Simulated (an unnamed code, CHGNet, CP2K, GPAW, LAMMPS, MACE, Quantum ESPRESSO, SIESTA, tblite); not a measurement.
## Running glassy 25SiO2-50B2O3-12CaO-12Na2O (mol %) (62 atoms) with Quantum ESPRESSO

Wanted: Quantum ESPRESSO inputs and outputs for glassy 25SiO2-50B2O3-12CaO-12Na2O (mol %) (62 atoms), checked against a plane-wave reference.

Program: Quantum ESPRESSO 7.5. Level of theory: the method is named at each step. Results are calculated unless marked as measured.

## Step 1: Starting point

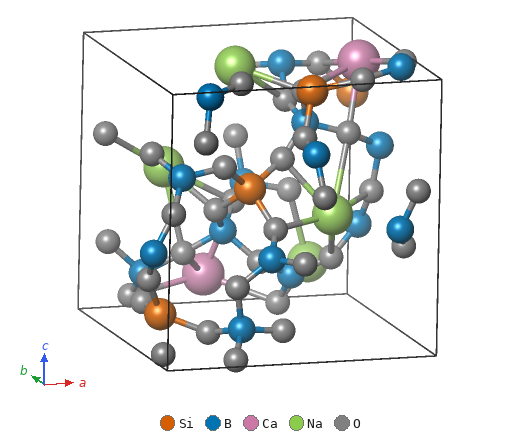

The cell as given, slightly off an axis (silicon orange, boron blue, calcium pink, sodium green, oxygen grey). Bonds to atoms that aren't drawn are left out. Some periodic images of atoms are drawn too.

The cell holds 62 atoms: 4 Si, 16 B, 2 Ca, 4 Na and 36 O. Its edges and angles: a = 8.940 Å, b = 8.940 Å, c = 8.940 Å, α = 90.0°, β = 90.0°, γ = 90.0°. 62 atoms (4 Si, 16 B, 2 Ca, 4 Na, 36 O) placed at random at 2.2 g/cm³, melted at 3000 K for 20 ps at fixed volume with the Buckingham and Coulomb pair potential of Guillot and Sator (Geochim. Cosmochim. Acta 71, 1249 (2007)) with the boron terms of Wang et al. (J. Non-Cryst. Solids 498, 294 (2018)). Quenched from 3000 K to 300 K at 20 K/ps and fixed volume, held 10 ps at zero pressure.

The yardstick, on the same geometry:

| Item | Value |
| --- | --- |
| method | Kohn-Sham DFT, PBE, PAW, plane waves (unnamed code); cutoff 420 eV, Γ point, fermi-dirac smearing of 0.05 eV; PAW set soft_2 |
| r.m.s. force component | 1.039 eV/Å |
| longest force | 4.031 eV/Å |
| pressure | -0.6631 GPa |
| gap (highest filled to lowest empty level) | 3.77 eV |
| SCF cycles | 9 |
| time | 6.1 s on 4 threads of Arm Neoverse V1, shared host |
| CPU time | 22 s |

## Step 2: PBE, sssp-1.3.0-efficiency, 60/480 Ry

Method: Kohn-Sham DFT, PBE, SSSP efficiency 1.3.0 pseudopotentials, plane waves.

The input, pw.in:

```
&control
  calculation = 'scf'
  pseudo_dir = './pseudo'
  outdir = './tmp'
  disk_io = 'none'
  tprnfor = .true.
  tstress = .true.
/
&system
  ibrav = 0
  nat = 62
  ntyp = 5
  ecutwfc = 60
  ecutrho = 480
  nosym = .true.
  occupations = 'smearing'
  smearing = 'fd'
  degauss = 0.003675
/
&electrons
  conv_thr = 3.1e-07
  electron_maxstep = 100
  mixing_beta = 0.4
  mixing_mode = 'plain'
  diagonalization = 'david'
/
ATOMIC_SPECIES
Si 28.085 Si.upf
B 10.810 B.upf
Ca 40.078 Ca.upf
Na 22.990 Na.upf
O 15.999 O.upf
CELL_PARAMETERS angstrom
8.94046 0.00000 0.00000
0.00000 8.94046 0.00000
0.00000 0.00000 8.94046
ATOMIC_POSITIONS crystal
Si 0.44950 0.46048 0.53103
Si 0.98107 0.92916 0.74755
Si 0.12250 0.45450 0.09627
Si 0.61942 0.29814 0.91325
B 0.43257 0.70188 0.32676
B 0.68308 0.68408 0.15764
B 0.97798 0.60460 0.62749
B 0.03215 0.27232 0.36162
B 0.93146 0.69434 0.32553
B 0.45378 0.21491 0.33029
B 0.59182 0.95831 0.43686
B 0.35784 0.25086 0.07483
B 0.86963 0.04012 0.45542
B 0.93462 0.25865 0.99149
B 0.16446 0.78416 0.17005
B 0.17006 0.38483 0.60251
B 0.15454 0.04464 0.97272
B 0.68631 0.57040 0.73442
B 0.55982 0.06293 0.73747
B 0.68558 0.84390 0.88681
Ca 0.44810 0.95480 0.11131
Ca 0.90386 0.63592 0.92987
Na 0.24813 0.81893 0.54135
Na 0.43734 0.61711 0.94031
Na 0.84162 0.97444 0.13035
Na 0.74985 0.43571 0.42694
O 0.54691 0.63352 0.22290
O 0.92763 0.01982 0.59594
O 0.56575 0.21174 0.76408
O 0.66169 0.72311 0.78448
O 0.03163 0.14352 0.02538
O 0.53151 0.07906 0.33960
O 0.57395 0.00251 0.59478
O 0.11154 0.29446 0.49369
O 0.50946 0.82568 0.40190
O 0.32482 0.37823 0.63352
O 0.00675 0.75629 0.68877
O 0.30888 0.76975 0.23733
O 0.36808 0.59298 0.42876
O 0.50612 0.33711 0.40842
O 0.83979 0.54521 0.69371
O 0.84371 0.90230 0.86578
O 0.15923 0.90286 0.06180
O 0.78285 0.23098 0.95984
O 0.11782 0.63758 0.10022
O 0.99471 0.40147 0.97598
O 0.32839 0.21889 0.23431
O 0.29436 0.11958 0.99658
O 0.27880 0.38566 0.03740
O 0.59013 0.52772 0.61685
O 0.03835 0.79852 0.28625
O 0.66736 0.77765 0.03677
O 0.92293 0.15665 0.36698
O 0.82101 0.65496 0.22047
O 0.09777 0.50704 0.66570
O 0.75740 0.94438 0.40331
[... 2 atom lines left out ...]
O 0.64572 0.47158 0.87161
O 0.12980 0.00693 0.81560
O 0.58561 0.96466 0.85745
O 0.04962 0.37480 0.24378
K_POINTS gamma
```

Command:

```
OMP_NUM_THREADS=1 mpirun -np 2 pw.x -in pw.in > output.txt
```

The program printed:

```text
Program PWSCF
     gamma-point specific algorithms are used
     Parallelization info
     sticks:   dense  smooth     PW     G-vecs:    dense   smooth      PW
     Min        5450    2724    677               428402   151328   18852
     Max        5451    2725    684               428407   151331   18853
     Sum       10901    5449   1361               856809   302659   37705
     bravais-lattice index     =            0
     lattice parameter (alat)  =      16.8950  a.u.
     unit-cell volume          =    4822.5440 (a.u.)^3
     number of atoms/cell      =           62
     number of atomic types    =            5
     number of electrons       =       336.00
     number of Kohn-Sham states=          202
     kinetic-energy cutoff     =      60.0000  Ry
     charge density cutoff     =     480.0000  Ry
     scf convergence threshold =      3.1E-07
     mixing beta               =       0.4000
     number of iterations used =            8  plain     mixing
     Exchange-correlation= SLA  PW   PBX  PBC
                           (   1   4   3   4   0   0   0)
     crystal axes: (cart. coord. in units of alat)
               a(1) = (   1.000000   0.000000   0.000000 )
               a(2) = (   0.000000   1.000000   0.000000 )
               a(3) = (   0.000000   0.000000   1.000000 )
     reciprocal axes: (cart. coord. in units 2 pi/alat)
               b(1) = (  1.000000  0.000000  0.000000 )
               b(2) = (  0.000000  1.000000  0.000000 )
               b(3) = (  0.000000  0.000000  1.000000 )
     PseudoPot. # 1 for Si:
     Pseudo is Ultrasoft + core correction, Zval =  4.0
     PseudoPot. # 2 for B :
     Pseudo is Ultrasoft + core correction, Zval =  3.0
     PseudoPot. # 3 for Ca:
     Pseudo is Ultrasoft + core correction, Zval = 10.0
     PseudoPot. # 4 for Na:
     Pseudo is Ultrasoft, Zval =  9.0
     PseudoPot. # 5 for O :
     Pseudo is Projector augmented-wave + core cor, Zval =  6.0
     atomic species   valence    mass     pseudopotential
     Si                4.00    28.08500     Si( 1.00)
     B                 3.00    10.81000     B ( 1.00)
     Ca               10.00    40.07800     Ca( 1.00)
     Na                9.00    22.99000     Na( 1.00)
     O                 6.00    15.99900     O ( 1.00)
     No symmetry found
   Cartesian axes
     number of k points=     1  Fermi-Dirac smearing, width (Ry)=  0.0037
                       cart. coord. in units 2pi/alat
        k(    1) = (   0.0000000   0.0000000   0.0000000), wk =   2.0000000
     Dense  grid:   428405 G-vectors     FFT dimensions: ( 120, 120, 120)
     Smooth grid:   151330 G-vectors     FFT dimensions: (  90,  90,  90)
     Initial potential from superposition of free atoms
     starting charge     335.9571, renormalised to     336.0000
     Starting wfcs are  264 randomized atomic wfcs
     Self-consistent Calculation
     iteration #  1     ecut=    60.00 Ry     beta= 0.40
     total energy              =   -2182.14824649 Ry
     estimated scf accuracy    <      11.68691608 Ry
     iteration #  2     ecut=    60.00 Ry     beta= 0.40
     total energy              =   -2184.73226587 Ry
     estimated scf accuracy    <       0.47259473 Ry
     iteration #  3     ecut=    60.00 Ry     beta= 0.40
     total energy              =   -2184.73702328 Ry
     estimated scf accuracy    <       0.20059472 Ry
     iteration #  4     ecut=    60.00 Ry     beta= 0.40
     total energy              =   -2184.76218145 Ry
     estimated scf accuracy    <       0.03213102 Ry
     iteration #  5     ecut=    60.00 Ry     beta= 0.40
     total energy              =   -2184.76180250 Ry
     estimated scf accuracy    <       0.00567750 Ry
     iteration #  6     ecut=    60.00 Ry     beta= 0.40
     total energy              =   -2184.76319817 Ry
     estimated scf accuracy    <       0.00037886 Ry
     iteration #  7     ecut=    60.00 Ry     beta= 0.40
     total energy              =   -2184.76330827 Ry
     estimated scf accuracy    <       0.00004399 Ry
     iteration #  8     ecut=    60.00 Ry     beta= 0.40
     total energy              =   -2184.76330960 Ry
     estimated scf accuracy    <       0.00001894 Ry
     iteration #  9     ecut=    60.00 Ry     beta= 0.40
     total energy              =   -2184.76331695 Ry
     estimated scf accuracy    <       0.00000113 Ry
     iteration # 10     ecut=    60.00 Ry     beta= 0.40
     total energy              =   -2184.76331769 Ry
     estimated scf accuracy    <       0.00000036 Ry
     iteration # 11     ecut=    60.00 Ry     beta= 0.40
     End of self-consistent calculation
          k = 0.0000 0.0000 0.0000 ( 18853 PWs)   bands (ev):
   -47.4016 -47.0263 -46.9100 -46.8010 -35.8116 -35.3101 -19.3529 -19.3351
   -19.2874 -18.9612 -18.9444 -18.9170 -18.8854 -18.8518 -18.8035 -18.7883
   -18.7498 -18.6922 -17.9195 -17.5948 -17.2537 -17.0147 -16.9404 -16.9029
   -16.8101 -16.6269 -16.5581 -16.4982 -16.4150 -16.3535 -16.1270 -16.0769
   -15.9862 -15.9228 -15.9071 -15.6909 -15.5803 -15.4561 -15.4260 -15.3918
   -15.3165 -15.2721 -15.1522 -14.8728 -14.8208 -14.7374 -14.6250 -14.5026
   -14.4350 -14.4172 -14.3811 -14.2646 -14.2045 -14.0796 -14.0273 -13.8998
   -13.8823 -13.8178 -13.5736 -13.4231  -6.9961  -6.5260  -6.3917  -6.0007
    -5.7927  -5.6981  -5.3666  -5.2073  -4.9652  -4.8747  -4.6968  -4.5844
    -4.4231  -4.3220  -4.1470  -4.0138  -3.8223  -3.7535  -3.6027  -3.5210
    -3.4016  -3.3178  -3.1604  -3.1525  -3.0458  -2.9023  -2.8871  -2.7739
    -2.6827  -2.6186  -2.6006  -2.4556  -2.4207  -2.3549  -2.1218  -2.1068
[...]
3.0915   3.1742   3.2322   3.3432   3.3907   3.5151   3.6170   3.8275
     7.6006   8.0354   8.5852   8.7650   9.0397   9.1918   9.2675   9.3819
     9.4892   9.5576   9.6909   9.8175   9.8677   9.9470  10.0578  10.2188
    10.2681  10.2763  10.3668  10.4477  10.5733  10.7064  10.8599  10.9660
    11.1041  11.3337  11.4143  11.5765  11.6486  11.6771  11.8899  12.0134
    12.2002  12.2493
     the Fermi energy is     5.1679 ev
!    total energy              =   -2184.76331816 Ry
     estimated scf accuracy    <          9.8E-09 Ry
     smearing contrib. (-TS)   =      -0.00000000 Ry
     internal energy E=F+TS    =   -2184.76331816 Ry
     The total energy is F=E-TS. E is the sum of the following terms:
     one-electron contribution =   -1120.48223935 Ry
     hartree contribution      =     725.27122701 Ry
     xc contribution           =    -425.93113768 Ry
     ewald contribution        =   -1021.72850701 Ry
     one-center paw contrib.   =    -341.89266113 Ry
     convergence has been achieved in  11 iterations
     Forces acting on atoms (cartesian axes, Ry/au):
     atom    1 type  1   force =    -0.04864910    0.02987943   -0.04628024
     atom    2 type  1   force =    -0.04801267   -0.02480617   -0.05351705
     atom    3 type  1   force =     0.06439824   -0.02347609    0.04058284
     atom    4 type  1   force =     0.03349255   -0.00024404    0.00196598
     atom    5 type  2   force =     0.01814492    0.03166463    0.00759084
     atom    6 type  2   force =    -0.11565178   -0.00565095    0.10500797
     atom    7 type  2   force =    -0.06463729    0.02254546   -0.05042746
     atom    8 type  2   force =     0.02941328    0.01644896    0.04085612
     atom    9 type  2   force =     0.09616768    0.00778436    0.09136191
     atom   10 type  2   force =    -0.01228848   -0.04296935   -0.01629400
     atom   11 type  2   force =    -0.01068745    0.00172425    0.03973721
     atom   12 type  2   force =    -0.08465312   -0.03018221    0.02576544
[...]
atom   58 type  5   force =     0.02163351   -0.00019247   -0.01994780
     atom   59 type  5   force =    -0.00105964    0.03326648    0.02645292
     atom   60 type  5   force =    -0.01666544   -0.01449401   -0.02952772
     atom   61 type  5   force =    -0.05499551    0.01393874    0.07959092
     atom   62 type  5   force =    -0.02663054   -0.04862571    0.07572287
     Total force =     0.551343     Total SCF correction =     0.000181
     Computing stress (Cartesian axis) and pressure
          total   stress  (Ry/bohr**3)                   (kbar)     P=      -10.05
  -0.00009130  -0.00016189  -0.00001120          -13.43      -23.81       -1.65
  -0.00016189  -0.00006732   0.00008918          -23.81       -9.90       13.12
  -0.00001120   0.00008918  -0.00004634           -1.65       13.12       -6.82
     Message from routine punch:
     Nothing written, as per user request (disk_io='none')
```

Banners, paths, timers and routine set-up lines are dropped from the logs unmarked, and long logs keep their key lines alone; longer cuts are marked.

Compared with the plane-wave run:

| Item | Value |
| --- | --- |
| r.m.s. force component | 1.039 eV/Å |
| r.m.s. difference of force components | 28.21 meV/Å |
| longest difference of force vectors | 122.5 meV/Å |
| force difference over r.m.s. force | 2.715 % |
| slope of forces against the reference's | 0.9997 |
| correlation of force components | 0.9996 |
| gap (highest filled to lowest empty level) | 3.773 eV |
| gap difference | 0.0034 eV |
| pressure | -1.005 GPa |
| pressure difference | -0.3419 GPa |

Length of the force difference by element (eV/Å):

| element | atoms | mean | most |
| --- | --- | --- | --- |
| B | 16 | 0.018 | 0.036 |
| Ca | 2 | 0.0054 | 0.0082 |
| Na | 4 | 0.019 | 0.027 |
| O | 36 | 0.054 | 0.12 |
| Si | 4 | 0.019 | 0.026 |

Levels nearest the highest filled one (eV from it): -1.12, -1.06, -0.99, -0.85, -0.74, -0.65, -0.60, -0.48, -0.44, -0.31, -0.21, 0.00, 3.77, 4.21, 4.76, 4.94, 5.21, 5.36, 5.44, 5.55, 5.66, 5.73, 5.86, 5.99.

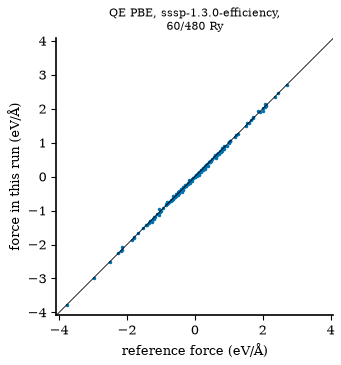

Force components against those of the reference; the line marks equality.

A closer look about B6, which bears the longest force: 11 atoms, nearest first, numbered in the order of the input, with positions taken from that point.

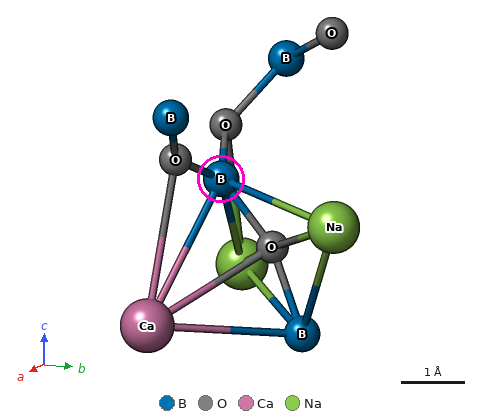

The atoms of the table, within 3.0 Å (arrows a, b, c point along x, y, z); some may hide others; the central atom is ringed.

| atom | x | y | z | distance (Å) | bonds | Fx | Fy | Fz (eV/Å) |
| --- | --- | --- | --- | --- | --- | --- | --- | --- |
| B6 | 0.00 | 0.00 | 0.00 | 0.00 | 3 | -2.97 | -0.15 | 2.70 |
| O52 | -0.14 | 0.84 | -1.08 | 1.37 | 6 | 0.15 | 0.91 | 1.05 |
| O54 | 1.23 | -0.26 | 0.56 | 1.38 | 4 | -0.52 | -0.69 | -0.75 |
| O27 | -1.22 | -0.45 | 0.58 | 1.42 | 3 | 2.12 | -0.17 | -1.42 |
| B9 | 2.22 | 0.09 | 1.50 | 2.68 | 3 | 2.47 | 0.20 | 2.35 |
| B5 | -2.24 | 0.16 | 1.51 | 2.71 | 4 | 0.47 | 0.81 | 0.20 |
| B20 | 0.02 | 1.43 | -2.42 | 2.81 | 4 | 0.72 | -0.47 | -3.78 |
| Ca22 | 1.97 | -0.43 | -2.04 | 2.87 | 9 | 0.11 | 0.31 | -0.71 |
| O35 | -1.55 | 1.27 | 2.18 | 2.96 | 4 | -0.20 | -0.30 | 0.30 |
| Na25 | 1.42 | 2.60 | -0.24 | 2.97 | 7 | 0.73 | 0.51 | 0.32 |
| Na24 | -2.20 | -0.60 | -1.94 | 2.99 | 5 | -0.17 | -0.49 | 0.18 |

Forces lie 2.7 % from the reference's.

The difference per atom is largest on O (0.054 eV/Å on average, against 0.019 on Na).

## Step 3: PBE, sg15-1.2, 80/320 Ry

Method: Kohn-Sham DFT, PBE, SG15 1.2 norm-conserving pseudopotentials, plane waves.

The pseudopotential files are exchanged too: ./pseudo now holds the set sg15-pbe-1.2.

Edit pw.in of step 2 so:

```diff
@@ -12,4 +12,4 @@
   ntyp = 5
-  ecutwfc = 60
-  ecutrho = 480
+  ecutwfc = 80
+  ecutrho = 320
   nosym = .true.
```

Command:

```
OMP_NUM_THREADS=1 mpirun -np 4 pw.x -in pw.in > output.txt
```

The program printed:

```text
[banner, memory and clock lines left out]
Program PWSCF
     gamma-point specific algorithms are used
     one sub-group per band group will be used
     bravais-lattice index     =            0
[... lines left out ...]
     number of k points=     1  Fermi-Dirac smearing, width (Ry)=  0.0037
[... lines left out ...]
     total energy              =   -1764.65805859 Ry
[... lines left out ...]
     total energy              =   -1766.03639654 Ry
[... lines left out ...]
     total energy              =   -1766.10679165 Ry
[... lines left out ...]
     total energy              =   -1766.12031796 Ry
[... lines left out ...]
     total energy              =   -1766.12031841 Ry
[... lines left out ...]
     the Fermi energy is     5.2430 ev
!    total energy              =   -1766.12031850 Ry
     estimated scf accuracy    <       0.00000004 Ry
     smearing contrib. (-TS)   =      -0.00000000 Ry
     internal energy E=F+TS    =   -1766.12031850 Ry
     The total energy is F=E-TS. E is the sum of the following terms:
     one-electron contribution =   -1053.98073488 Ry
     hartree contribution      =     682.81663843 Ry
     xc contribution           =    -373.22771504 Ry
     ewald contribution        =   -1021.72850701 Ry
     convergence has been achieved in  10 iterations
     Forces acting on atoms (cartesian axes, Ry/au):
     atom    1 type  1   force =    -0.04851610    0.03000048   -0.04528281
     atom    2 type  1   force =    -0.04692791   -0.02363490   -0.05261620
     atom    3 type  1   force =     0.06551938   -0.02334358    0.04043879
[...]
atom   61 type  5   force =    -0.05610349    0.01491814    0.08039919
     atom   62 type  5   force =    -0.02799457   -0.04945535    0.07777143
     Total force =     0.554280     Total SCF correction =     0.000293
     Computing stress (Cartesian axis) and pressure
          total   stress  (Ry/bohr**3)                   (kbar)     P=       -9.19
  -0.00008622  -0.00016152  -0.00001075          -12.68      -23.76       -1.58
  -0.00016152  -0.00006116   0.00008797          -23.76       -9.00       12.94
  -0.00001075   0.00008797  -0.00004012           -1.58       12.94       -5.90
     Message from routine punch:
     Nothing written, as per user request (disk_io='none')
```

Against the reference:

```
r.m.s. force component                           : 1.045 eV/Å
r.m.s. difference of force components            : 42.76 meV/Å
longest difference of force vectors              : 177.9 meV/Å
force difference over r.m.s. force               : 4.114 %
slope of forces against the reference's          : 1.004
correlation of force components                  : 0.9992
gap (highest filled to lowest empty level) : 3.79 eV
gap difference                                   : 0.02 eV
pressure                                         : -0.9193 GPa
pressure difference                              : -0.2562 GPa
```

Against the first run (2.7 %), the force difference from the reference is 4.1 %.

The run ends at a pressure of -0.92 GPa, with forces up to 4.0 eV/Å.

## Step 4: Side by side

Differences are against the plane-wave reference, forces as r.m.s. over components; share is that over the reference's r.m.s. force, slope the least-squares factor from reference forces to these. Total energies of different programs have different zeros and aren't compared.

| run | Δ force, r.m.s. (meV/Å) | share (%) | slope | Δ pressure (GPa) | Δ gap (eV) | cores | CPU time | memory (GiB) |
| --- | --- | --- | --- | --- | --- | --- | --- | --- |
| reference | - | - | - | - | - | 4 | 22 s | 0.84 |
| QE PBE, sssp-1.3.0-efficiency, 60/480 Ry | 28.2 | 2.71 | 1.000 | -0.342 | 0.0034 | 2 | - | - |
| QE PBE, sg15-1.2, 80/320 Ry | 42.8 | 4.11 | 1.004 | -0.256 | 0.02 | 4 | - | - |

CPU time is summed over cores on a shared host, where runs went side by side, so it is rough.

## Step 5: Results

- nearest in forces: QE PBE, sssp-1.3.0-efficiency, 60/480 Ry, 2.7 %

What this shows: PBE on plane waves or a grid with other potentials, cutoffs or grids differs from the reference by 2.7 % (QE PBE, sssp-1.3.0-efficiency, 60/480 Ry) to 4.1 % (QE PBE, sg15-1.2, 80/320 Ry) of the r.m.s. force; this holds the reference's own error, so differences of a few per cent don't tell which side is nearer the exact PBE result (QE's 60 Ry are 816 eV, against the reference's 420 eV). At the same functional, gaps differ from the reference's 3.77 eV by between +0.00 and +0.02 eV. The quench rate of 20 K/ps is many orders above laboratory rates, so the cell is likely richer in defects and strain than a real sample. The network of bonds at the start is that of the classical potential that made the cell, and needn't be the one that DFT or experiment would give. The electronic-structure runs sample only Γ, in a cell whose shortest periodic width is 9 Å.

[Also dropped from logs without a mark: logging warnings of Python, and SIESTA's first energy breakdown and zero terms.]

[Logs are printed without paths, hosts, clocks, repeated set-up lines and the standing remarks that a program may print on its own settings, such as how far it seeks lower states.]

[Hosts, paths, dates, database ids (printed as entryN), source tags and the programs' standing remarks are cut or masked in the printed files.]
